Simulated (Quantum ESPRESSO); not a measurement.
# Infrared lines of GaAs

GaAs, cubic, space group F4̄3m (No. 216); a = 5.676 Å. Zone-centre modes computed with vdW-DF-cx in Quantum ESPRESSO, at the computed lattice constants. Each line is drawn with a width of 6 cm⁻¹, chosen for the plot; the lines are those of transverse modes, and the longitudinal ones of polar modes lie higher.

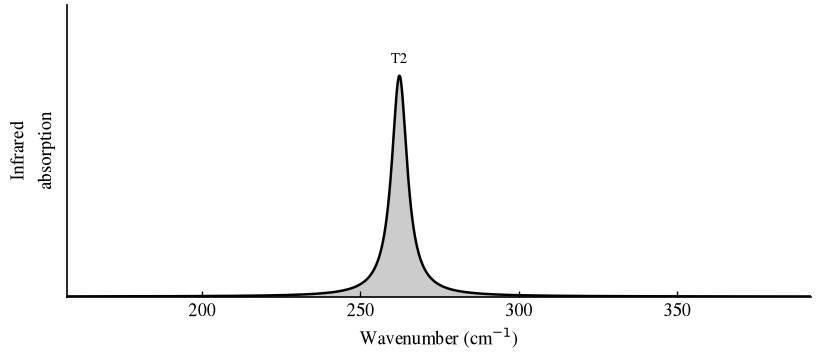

With two atoms in the primitive cell there are 3 optical modes. The two transverse ones lie at 262.4 cm⁻¹; the longitudinal one is lifted by its electric field.

Wall times in the study that this comes from, which may hold more runs than are used here (vdW-DF-cx, GaAs, 2 atoms, k-mesh 8×8×8, cutoff 45 Ry), on shared hosts:

| program | run | hardware | wall time |
| --- | --- | --- | --- |
| Quantum ESPRESSO's pw.x | SCF | 4 MPI ranks of Arm Neoverse V1 | 26 s |
| Quantum ESPRESSO's ph.x | phonons by linear response | 4 MPI ranks of Arm Neoverse V1 | 3.8 min |
| Quantum ESPRESSO's dynmat.x | zone-centre modes, IR and Raman | 1 thread of Arm Neoverse V1 | 0.45 s |

Each time is that of one step. Some steps read the files of earlier runs, which need not all be listed here.

[This study's Quantum ESPRESSO runs used version 7.5.]
